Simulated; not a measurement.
## GaN: optical spectrum from first principles

Wanted: where GaN starts to absorb, how strongly, and its refractive index.

Calculated with an electronic-structure code; DFT, PBE, plane-wave PAW, default files, scalar-relativistic, independent-particle optical response without local fields.

## (1) The structure

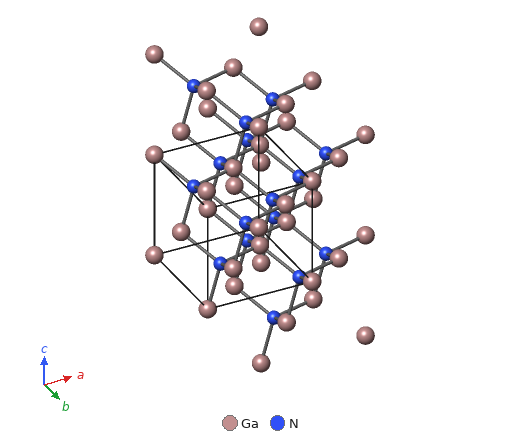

The starting structure, seen from a free direction (gallium pink, nitrogen blue). 1×2×2 cells are drawn. This picture shows the conventional cell, with its axes. Bonds to atoms that aren't drawn are left out. Some periodic images of atoms are drawn too.

## (2) Ground state and bands

The self-consistent density comes first; it also tells whether there is a gap, which decides the occupations and the need for a Drude term.

This step: DFT, PBE, plane-wave PAW, default files, scalar-relativistic, ground state.

Contents of input.yaml:

```yaml
crystal:
  lattice:
    - [0.0, 2.2535006075, 2.2535006075]
    - [2.2535006075, 0.0, 2.2535006075]
    - [2.2535006075, 2.2535006075, 0.0]
  atoms:
    - { symbol: Ga, position: [0.0, 0.0, 0.0] }
    - { symbol: "N", position: [0.25, 0.25, 0.25] }
kpoints:
  mp_grid: { grid: [9, 9, 9] }
  band_path:
    path:
      - [[0.0, 0.0, 0.0], [0.5, 0.0, 0.5], [0.5, 0.25, 0.75], [0.375, 0.375, 0.75], [0.0, 0.0, 0.0], [0.5, 0.5, 0.5], [0.625, 0.25, 0.625], [0.5, 0.25, 0.75], [0.5, 0.5, 0.5], [0.375, 0.375, 0.75]]
      - [[0.625, 0.25, 0.625], [0.5, 0.0, 0.5]]
    npoints: 6
scf:
  occupations: { method: fermi_dirac, width: 0.05 }
  n_extra_bands: 6
hamiltonian:
  xc: pbe
  pseudopotentials: { kind: paw }
output:
  forces: true
  stress: true
  populations: true
  write_bands: true
  write_density: true
  write_potential: true
  elf: true
  volumetric_format: npy
```

Run with:

```
dft run input.yaml --threads 4 --pin off --max-ram 8192MiB --backend cpu --events-out ev --progress --plain --runs-dir out
```

Numbers of over 12 decimals in the logs are rounded to 6 here.

What it wrote:

```text
scf.n_extra_bands = 6 over 9 filled bands (N_el = 18.0): the run solves 15 bands
Engine: dft, x86_64-unknown-linux-gnu
Pseudopotentials: kind: paw
Pseudopotential: Ga, paw, valence charge 13, recommended cutoff 420 eV (normal), Ga.paw
Pseudopotential: N, paw, valence charge 5, recommended cutoff 420 eV (normal), N.paw
Functional definition: PBE
  parameter kappa = 0.804
  parameter beta = 0.066725
  exchange = pbe_x(kappa = kappa, mu = beta*pi^2/3)
  correlation = pbe_c(beta = beta)
Crystal: 2 atoms, lattice volume = 22.888 Å³
Basis set: ecut = 420 eV, 459 PW (Γ), exchange–correlation on 48×48×48 points (8 copies of the dense FFT grid, shifted against one another)
Bands: 15, of which v1, the nominal top of the filled ones, is band 9 counted from 1 (8 counted from 0)
Symmetry: 24 space group operations
Space group: F-43m (ITA 216), of the structure as read, at distance tolerance 2.8e-5 Å
k-points: 35 of 729 (time reversal used)
Non-local potential: Ga, projectors of the file, l = 0: 2, l = 1: 2, l = 2: 3, l = 3: 1
Non-local potential: N, projectors of the file, l = 0: 2, l = 1: 2, l = 2: 1
PAW form: soft (Blöchl's): semilocal exchange-correlation on the pseudo side does not see the compensation charge
PAW one-centre angular grid: Ga, 590 points (default); XC on 64 Gauss nodes
PAW one-centre angular grid: N, 110 points (default); XC on 64 Gauss nodes
Initial density: superposition of atomic densities (neutral atoms: chi_scale 0, normalization atom), corrected by the library's trained network
Initial wavefunctions: pseudopotential atomic-orbital guess
Functional: x = pbe(κ = 0.804, μ = 0.219515), c = pbe(β = 0.066725)
SCF iter   1: F=—  HF=-4167.897685 eV  |F-HF|=—  |Δ(HF+E_count)|=         —  Δρ=6.25e-4  dr2=2.97e-5  ethr=1.77e-3  ⟨swp⟩=5.1  Hψ=2626  notcnv=0  defer=11
preconditioner: auto → none  [insulator: Δε(μ)=1.714 eV  Ē_g=21.520 eV  σ=0.050 eV  W_gap=1.00  n_scr=8 (ndim 8)  ℏωp=32.9 eV  f_vac=0.001  D(μ)=0.00/eV (n_scr^D=0)  ε∞_Penn≈3.3]
SCF iter   2: F=—  HF=-4167.897931 eV  |F-HF|=—  |Δ(HF+E_count)|=   2.46e-4  Δρ=3.36e-4  dr2=8.76e-6  ethr=1.65e-7  ⟨swp⟩=2.8  Hψ=1162  notcnv=0  defer=18
SCF iter   3: F=—  HF=-4167.897974 eV  |F-HF|=—  |Δ(HF+E_count)|=   4.30e-5  Δρ=1.26e-4  dr2=1.21e-6  ethr=4.87e-8  ⟨swp⟩=2.0  Hψ=761  notcnv=0  defer=18
SCF iter   4: F=—  HF=-4167.897981 eV  |F-HF|=—  |Δ(HF+E_count)|=   6.99e-6  Δρ=2.41e-5  dr2=9.90e-8  ethr=6.75e-9  ⟨swp⟩=2.0  Hψ=790  notcnv=0  defer=18
iter 5 did not close the SCF: its close was put off for the readings that it lacked (scf_convergence_deferred on its scf_iter line)
SCF iter   5: F=-4167.897981 eV  HF=-4167.897981 eV  |F-HF|=4.91e-9  |Δ(HF+E_count)|=   8.02e-9  Δρ=9.83e-6  dr2=9.20e-9  ethr=5.50e-10  ⟨swp⟩=2.0  Hψ=790  notcnv=0  defer=18
SCF iter   6: F=-4167.897981 eV  HF=-4167.897981 eV  |F-HF|=2.82e-11  |Δ(HF+E_count)|=   8.42e-9  Δρ=1.85e-6  dr2=3.46e-10  ethr=5.11e-11  ⟨swp⟩=7.2  Hψ=2900  notcnv=0
SCF 1 converged in 6 iterations: F = -4167.897981 eV  dr2 = 3.46e-10
  greatest PAW one-centre occupation: 0.995 electrons in one spin orbital (limit 2), on the Ga atom at site 0 (counted from 0), in its partial waves of l = 2
NSCF: frozen V_eff on 62 k-points
SCF converged after 6 iterations
Free energy (F): -4167.897981 eV
Harris-Foulkes:  -4167.897981 eV  (|F-HF|=2.82e-11)
Internal energy: -4167.897981 eV  (E = F + TS)
E sigma→0 (E₀):  -4167.897981 eV
Fermi energy:    10.547184 eV
--- Per-component energies (eV) ---
  E_band       = -5.645702
  E_kinetic    = 247.132330
  E_local      = -1949.940295  (includes V_loc(G=0)·N_el)
  E_nonlocal   = 474.304889
  E_hartree    = 897.108722
  E_xc         = -128.819997
  E_vxc        = -134.163699  (∫ρ·V_xc dr)
  E_paw        = -2120.248813  (= ΣΔE_a)
  E_vpaw       = -437.195989  (= ΣTr[D̂ρ^β])
  E_aug_tail   = 0.000139  (compensation charges beyond the density's cutoff)
  E_ewald      = -1587.434954
  E_smearing   = -0.000000  (= −TS)
  E_closure    = -0.000000  (closes the sum)
  Σ components = -4167.897981   (vs F -4167.897981, Δ=0.00e0)
--- Forces (eV/Å), atoms counted from 1 ---
  atom   1  Ga     0.00000000    -0.00000000    -0.00000000
  atom   2  N     -0.00000000     0.00000000     0.00000000
  max |Σ_I F_I| component: 0.00e0 eV/Å
--- Stress (GPa, compression-positive) ---
        5.028225      -0.000000      -0.000000
       -0.000000       5.028225       0.000000
        0.000000       0.000000       5.028225
  P = ⅓ Tr σ = 5.0282 GPa (50.282 kbar)
--- Band table (eV; the first three rows and the last of 35) ---
  k-point 0: bands = [... 5 lower, -3.5203, 9.6500, 9.6500, 9.6500, 11.3669, 19.9614, 19.9614, 19.9614, ... 2 higher]
  k-point 1: bands = [... 5 lower, -3.5217, 8.3627, 9.5205, 9.5205, 12.3565, 19.3711, 20.1564, 20.1564, ... 2 higher]
  k-point 2: bands = [... 5 lower, -3.5187, 6.3192, 9.2143, 9.2143, 13.4992, 18.5562, 20.4101, 20.4101, ... 2 higher]
  k-point 34: bands = [... 5 lower, -1.6290, 3.9187, 5.7629, 6.5375, 15.8230, 17.8388, 19.6428, 21.2887, ... 2 higher]
--- Löwdin populations: 2 sites ---
  site symbol       q [e]
     0     Ga     12.2418
     1      N      5.7230
  spilling = 0.001957 (of n_electrons = 18.000000)
```

It took 0.83 s on 4 threads of Intel Xeon Platinum 8375C at 2.90GHz (Ice Lake), shared host; peak memory 0.36 GiB.

This step gave:

* free energy: -4167.8980 eV
* Fermi energy: 10.55 eV
* gap by band count: 1.717 eV
* electrons: 18
* symmetry operations: 24
* pressure: 5.028 GPa
* volume: 22.89 Å³
* gap on the path: 1.717 eV
* least direct gap on the path: 1.717 eV

There is a gap, 1.72 eV on the path, so no carriers' term is needed. The cell is left with a pressure of 5.0 GPa, as it stands unrelaxed at this level.

The electronic bands at the labelled points (eV, zero at the Fermi level; v1 is the highest filled band, c1 the lowest empty one):

```tsv
point	v3	v2	v1	c1	c2	c3	c4
Γ	-0.90	-0.90	-0.90	0.82	9.41	9.41	9.41
X	-7.02	-3.60	-3.60	2.46	5.77	10.80	13.05
W	-6.59	-4.59	-4.53	5.32	7.49	9.37	10.21
K	-6.76	-5.15	-3.07	4.10	6.96	10.16	11.94
Γ	-0.90	-0.90	-0.90	0.82	9.41	9.41	9.41
L	-7.93	-1.86	-1.86	3.74	7.82	9.47	9.47
U	-6.76	-5.15	-3.07	4.10	6.96	10.16	11.94
W	-6.59	-4.59	-4.53	5.32	7.49	9.37	10.21
L	-7.93	-1.86	-1.86	3.74	7.82	9.47	9.47
K	-6.76	-5.15	-3.07	4.10	6.96	10.16	11.94
jump to U	-6.76	-5.15	-3.07	4.10	6.96	10.16	11.94
X	-7.02	-3.60	-3.60	2.46	5.77	10.80	13.05
```

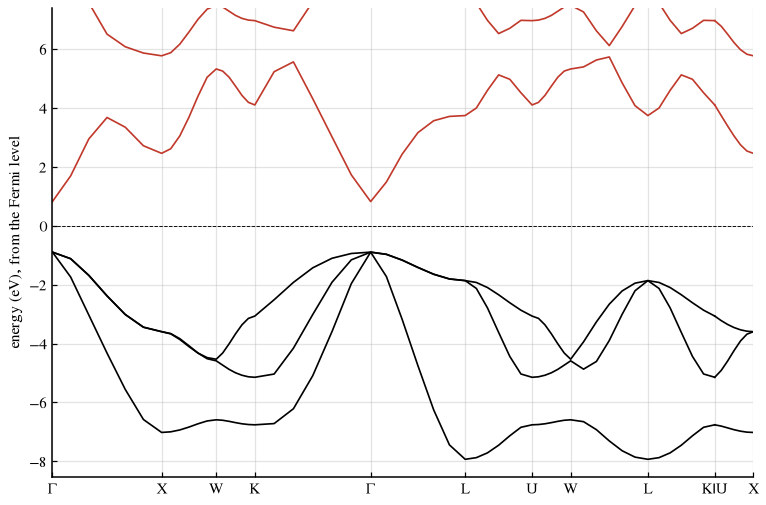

Electronic bands along the path; lines of filled and empty bands in two colours.

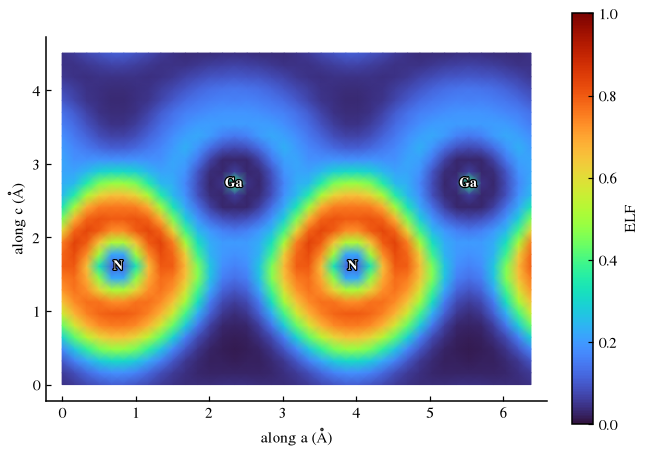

ELF in the ac plane of a cell with a along [110], b along [-110] and c along [001] of the cube at fractional y = 0.000, with atoms of Ga and N within 0.2 Å of it. It is the smooth field of the valence electrons, not physical close to the nuclei. The map starts off the cell's origin, so that atoms lie inside it.

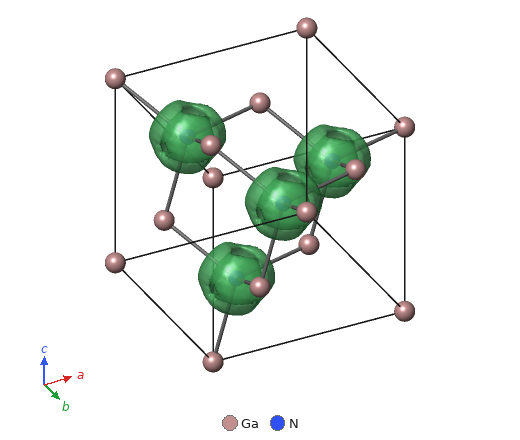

Surface of ELF = 0.77. Bonds to atoms that aren't drawn are left out.

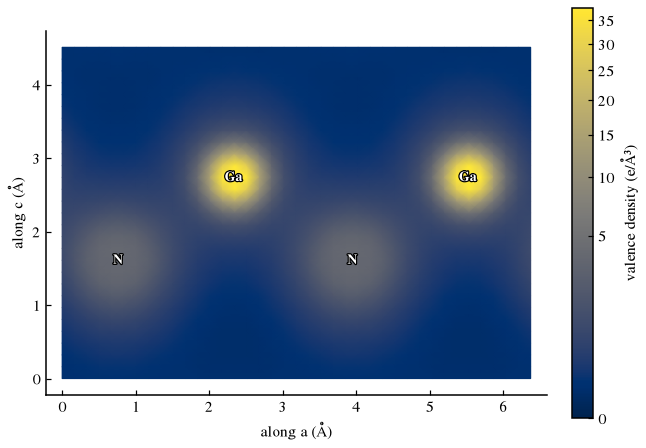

Valence density in the ac plane of a cell with a along [110], b along [-110] and c along [001] of the cube at fractional y = 0.000, with atoms of Ga and N within 0.2 Å of it. It is the smooth field of the valence electrons, not physical close to the nuclei. The map starts off the cell's origin, so that atoms lie inside it. The colour scale is stretched toward low values.

## (3) Spectrum

The spectrum is a sum over vertical transitions between filled and empty bands at the fixed density, so many empty bands are needed.

This step: DFT, PBE, plane-wave PAW, default files, scalar-relativistic, independent-particle optical response without local fields.

input.yaml, the sections that differ from step 2:

```yaml
kpoints:
  mp_grid: { grid: [9, 9, 9] }
scf:
  occupations: { method: fixed }
output:
  optics:
    e_range: [0, 22]
    de: 0.05
    sigma: 0.1
    nscf_kmesh: { grid: [14, 14, 14] }
    bands: { spectra_wanted_up_to: 22 }
# crystal, hamiltonian: as in step 2
```

What it wrote:

```text
[...]
Crystal: 2 atoms, lattice volume = 22.888 Å³
Basis set: ecut = 420 eV, 459 PW (Γ)
Bands: 13, of which v1, the nominal top of the filled ones, is band 9 counted from 1 (8 counted from 0)
Symmetry: 24 space group operations
[...]
k-points: 35 of 729 (time reversal used)
[...]
SCF iter   1: F=—  HF=-4167.897660 eV  |F-HF|=—  |Δ(HF+E_count)|=         —  Δρ=6.25e-4  dr2=2.96e-5  ethr=1.77e-3  ⟨swp⟩=4.2  Hψ=2067  notcnv=0  defer=55
[...]
SCF iter   8: F=-4167.897981 eV  HF=-4167.897981 eV  |F-HF|=0.00e0  |Δ(HF+E_count)|=  1.82e-11  Δρ=1.31e-7  dr2=2.22e-12  ethr=1.00e-12  ⟨swp⟩=3.5  Hψ=1935  notcnv=0
SCF 1 converged in 8 iterations: F = -4167.897981 eV  dr2 = 2.22e-12
[...]
NSCF: frozen V_eff on 104 k-points
[...]
output.optics: what the bands over the 24 summed would add to eps1, eps2 and the energy-loss function is held between a lower and an upper bound (7 Lanczos steps). eps1, eps2 and their loss function (loss_summed_bands) are given on every row as the summed bands alone make them. Along an axis, on a row where the two bounds hold the loss function to about 1 % of the greater of itself and 0.5 % of |1/eps|, its cell (loss_completed) is given, with the completed eps1 and eps2 that it is formed of (a cell that is left empty reads nan in the table and null in the record). The two bounds hold it so along every axis on all 441 rows up to 22.000 eV. [rest of the remark cut]
SCF converged after 8 iterations
Free energy (F): -4167.897981 eV
[...]
Internal energy: -4167.897981 eV  (E = F + TS)
E sigma→0 (E₀):  -4167.897981 eV
Fermi energy:    9.650016 eV
[...]
--- Band table (eV; the first three rows and the last of 35) ---
  k-point 0: bands = [... 5 lower, -3.5203, 9.6500, 9.6500, 9.6500, 11.3668, 19.9614, 19.9614, 19.9614]
  k-point 1: bands = [... 5 lower, -3.5217, 8.3627, 9.5205, 9.5205, 12.3565, 19.3711, 20.1564, 20.1564]
  k-point 2: bands = [... 5 lower, -3.5187, 6.3192, 9.2143, 9.2143, 13.4992, 18.5562, 20.4101, 20.4101]
  k-point 34: bands = [... 5 lower, -1.6290, 3.9187, 5.7629, 6.5375, 15.8230, 17.8388, 19.6428, 21.2886]
```

It took 6.5 s on 4 threads; peak memory 0.69 GiB.

This step gave:

```
electronic dielectric constant ε∞, mean over x, y and z (by symmetry where fewer were run)                                                          : 6.093
absorption onset, first axis (α over 10⁴ cm⁻¹, or the direct gap if that lies higher)                                                               : 1.742 eV
main peak of Im epsilon, first axis                                                                                                                 : 9.017 eV
photocurrent from vertical transitions in a film 500 nm thick on a perfect mirror (two passes), AM1.5G, no front reflection, all carriers collected : 20.79 mA/cm²
least direct gap on the mesh                                                                                                                        : 1.717 eV
bands summed                                                                                                                                        : 24
spectra valid up to                                                                                                                                 : 36.21 eV
program's estimate of the k-sum error in Im epsilon                                                                                                 : 0.07 %
electrons in the f-sum                                                                                                                              : 8.306
```

The Im ε, any direction has structure finer than the step of the table below, so its rows give means over 1 eV, whole bins alone (the curve runs from 0 to 22 eV). Peaks (eV: height): 7.2: 8.42, 9.0: 9.93, 11.4: 8.12.

The Im ε, any direction by photon energy; means over each step:

```tsv
photon energy (eV)	Im ε, any direction
1	0
2	0.779
3	1.53
4	1.90
5	2.76
6	5.88
7	8.29
8	5.30
9	6.89
10	6.06
11	5.61
12	5.19
13	2.55
14	1.56
15	0.945
16	0.806
17	0.751
18	0.750
19	0.550
20	0.400
21	0.574
```

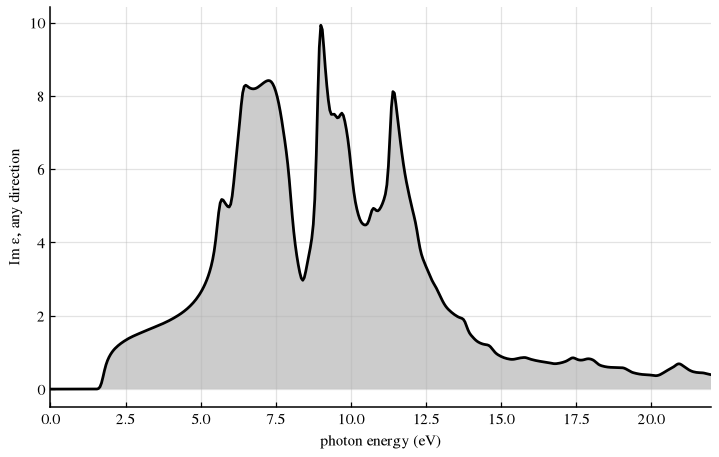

Im ε, any direction against photon energy.

The Re ε, any direction by photon energy:

```tsv
photon energy (eV)	Re ε, any direction
0	6.09
1	6.30
2	7.12
3	6.71
4	6.87
5	7.73
6	8.07
7	4.48
8	0.163
9	4.27
10	-1.20
11	0.827
12	-2.93
13	-2.44
14	-1.84
15	-1.11
16	-0.586
17	-0.188
18	-0.208
19	-0.0616
20	0.188
21	0.230
22	0.312
```

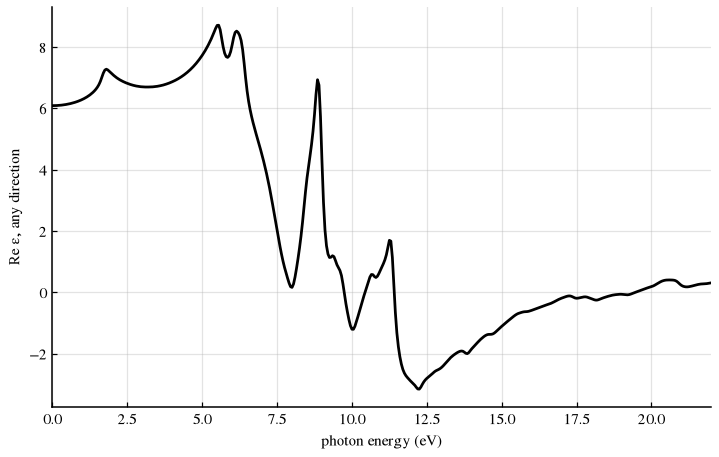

Re ε, any direction, plotted against photon energy.

The reflectivity at normal incidence, any direction has structure finer than the step of the table below, so its rows give means over 2 eV, whole bins alone (the curve runs from 0 to 22 eV). Peaks (eV: height): 7.6: 34.6, 9.9: 39.2, 13.9: 53.7, 18.2: 27.3, 21.2: 12.3.

Reflectivity at normal incidence, any direction against photon energy; means over each step:

```tsv
photon energy (eV)	reflectivity at normal incidence, any direction (%)
2	20.2
4	21.4
6	29.2
8	28.4
10	33.6
12	44.6
14	51.1
16	37.5
18	23.5
20	13.8
```

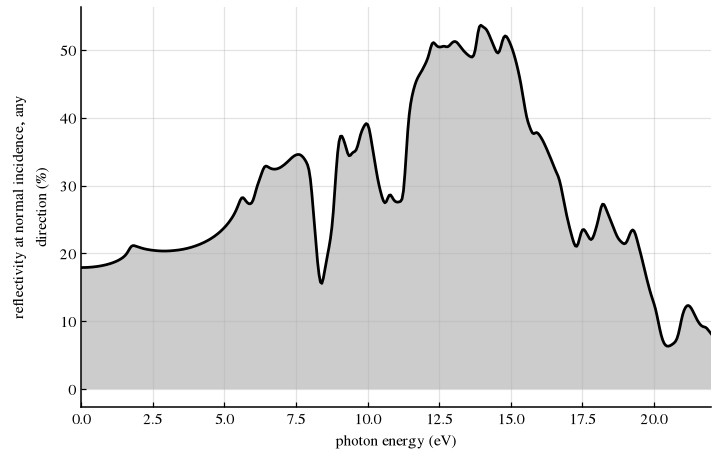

Reflectivity at normal incidence, any direction, plotted against photon energy.

Values under 1 per cm are given as 1. The absorption coefficient, any direction by photon energy:

```tsv
photon energy (eV)	absorption coefficient, any direction (1/cm)
0.00	1
2.00	35822
4.00	1.4e5
6.00	5.2e5
8.00	1.3e6
10.00	2.0e6
12.00	2.6e6
14.00	2.1e6
16.00	1.4e6
18.00	1.3e6
20.00	7.0e5
22.00	6.8e5
```

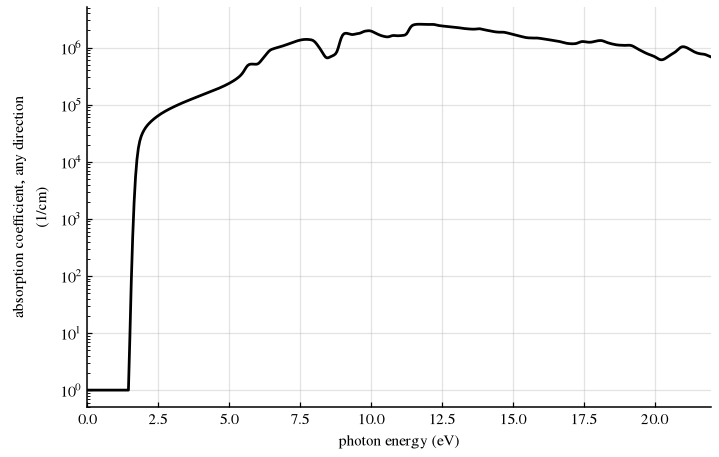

Absorption coefficient, any direction against photon energy.

The loss function −Im 1/ε at q → 0, any direction has structure finer than the step of the table below, so its rows give means over 1 eV, whole bins alone (the curve runs from 0 to 22 eV). Peaks (eV: height): 19.6: 2.40, 21.4: 1.74.

The loss function −Im 1/ε at q → 0, any direction by energy loss; means over each step:

```tsv
energy loss (eV)	loss function −Im 1/ε at q → 0, any direction
1	0
2	0.0155
3	0.0321
4	0.0371
5	0.0398
6	0.0578
7	0.0940
8	0.178
9	0.105
10	0.169
11	0.180
12	0.147
13	0.210
14	0.283
15	0.470
16	0.837
17	1.21
18	1.26
19	1.81
20	1.96
21	1.41
```

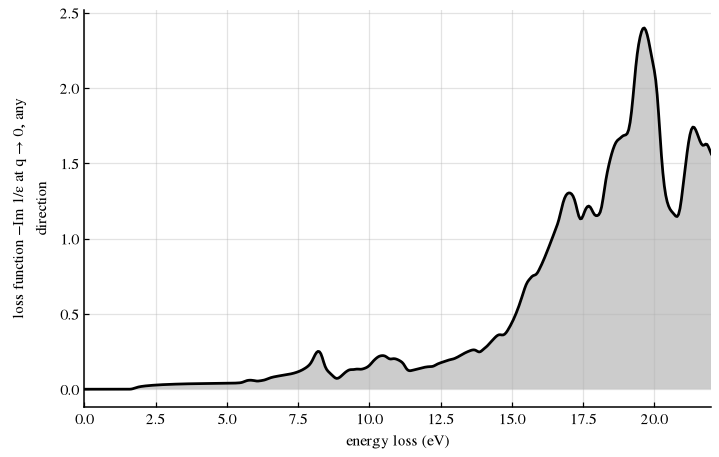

Loss function −Im 1/ε at q → 0, any direction, plotted against energy loss.

[end of part 1 of 2]

[Logs are printed without paths, hosts, clocks, repeated set-up lines and the standing remarks that a program may print on its own settings, such as how far it seeks lower states.]

[Hosts, paths, dates, database ids (printed as entryN), source tags and the programs' standing remarks are cut or masked in the printed files.]
